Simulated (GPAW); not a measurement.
CuI (Cmcm), treated twice.

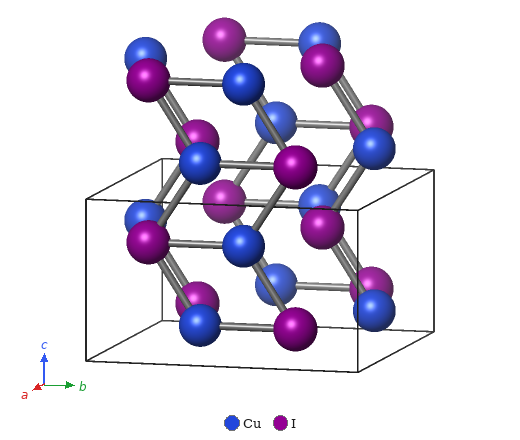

The structure (copper blue, iodine purple). 1×1×2 conventional cells are drawn. Some periodic images of atoms are drawn too.

```xyz
4
Lattice="3.7332 -3.7111 0.0000 3.7332 3.7111 0.0000 0.0000 0.0000 4.3070" Properties=species:S:1:pos:R:3 pbc="T T T"
Cu    3.7332    0.5905    3.2302
Cu    3.7332   -0.5905    1.0767
I     3.7332   -2.0043    3.2302
I     3.7332    2.0043    1.0767
```

The cell and positions are those that the Materials Project relaxed with its own functionals (PBE, PBE+U or r2SCAN), kept fixed. This is not the form that CuI usually takes at ambient conditions. Spin-orbit coupling is left out unless a run names it.

The first (GPAW, G0W0 on LDA, PAW, 2×2×2 mesh, 186 bands, screening to 78 eV, Godby-Needs plasmon pole) moved the gap on the mesh from 0.87 eV to 2.04 eV.

**Question.** What gap does the second give (GPAW, one-shot HSE06 on LDA, PAW, 2×2×2 mesh, static)?

2.66 eV, that is +0.62 eV from the first. A hybrid holds a fixed share of exchange, and no screening is computed.

The 2×2×2 mesh is coarse for this cell, which bears on the long-range parts of exchange and screening.

Measured cost of this study's runs, whether or not they are used above (GPAW, CuI, 4 atoms, cutoff 600 eV), all on 4 MPI ranks of Arm Neoverse V2, shared host:

| run | level | k-mesh | bands | screening cutoff | frequencies | wall time |
| --- | --- | --- | --- | --- | --- | --- |
| SCF | LDA | 4×4×6 | – | – | – | 14 s |
| states at fixed density | LDA | 2×2×2 | 411 | – | – | 1.7 min |
| G0W0 | LDA | 2×2×2 | 186 | 78 eV | plasmon pole | 19 s |
| hybrid levels | HSE06 on LDA | 2×2×2 | – | – | – | 2.4 s |

Each time is that of one step. Some steps read the files of earlier runs, which need not all be listed here.

[Paths, hosts, dates, memory and timing lines, banners, echoed tables and standing remarks are left out of the program output.]

[Logs are printed without paths, hosts, clocks, repeated set-up lines and the standing remarks that a program may print on its own settings, such as how far it seeks lower states.]

[Runs of the session that timed out or met a known fault of the program may be left out.]

[Hosts, paths, dates, database ids (printed as entryN), source tags and the programs' standing remarks are cut or masked in the printed files.]
